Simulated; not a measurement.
# Which transitions make the dielectric constant of selenium?

Selenium (Se) in the trigonal space group P3₁21, a = 4.366 Å and c = 4.954 Å. The response was computed with LDA, for independent particles, on a mesh of 9 × 9 × 7 k-points with the bands interpolated in between, with Gaussian lines of 0.17 eV full width. The field points across the optic axis.

By the Kramers–Kronig relation, ε₂ at all energies fixes ε₁ at zero, which with the ions held still is ε∞.

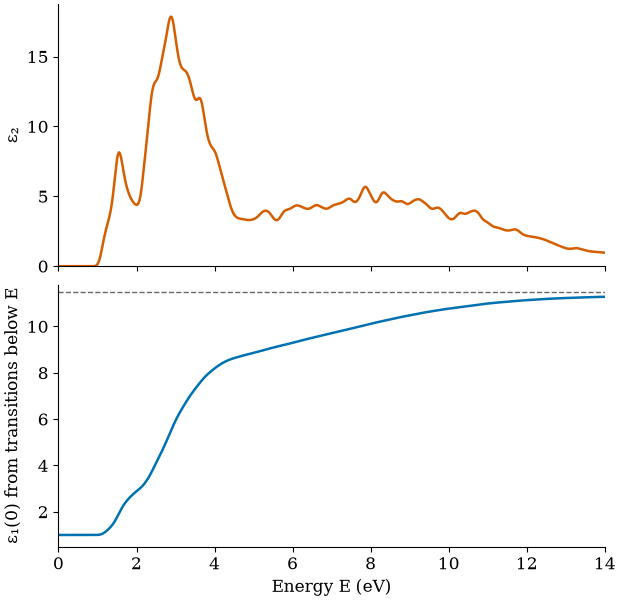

The lower curve adds up the transitions by ε₁(0) = 1 + (2/π) ∫ ε₂(E)/E dE, from zero to the energy on the axis. The dashed line marks where the run's own curve of ε₁ starts, 11.49. Half of what exceeds 1 is reached at 3.1 eV; transitions above 8 eV add 1.37. The integral ends at 11.28, so a small part comes from transitions beyond the plot. Weighted with E instead of 1/E, the same integral counts electrons: up to 14 eV it comes to 4.7 electrons an atom.

Local fields, left out here, as a rule lower ε∞. Since LDA tends to underestimate gaps, a measured ε∞ is probably lower.

The run (SCF, optical response and bands, LDA, Se, 3 atoms, k-mesh 6×6×5, cutoff 420 eV, dense mesh 9×9×7) took 36 s on 4 threads of Intel Xeon 6975P-C (Granite Rapids), shared host.
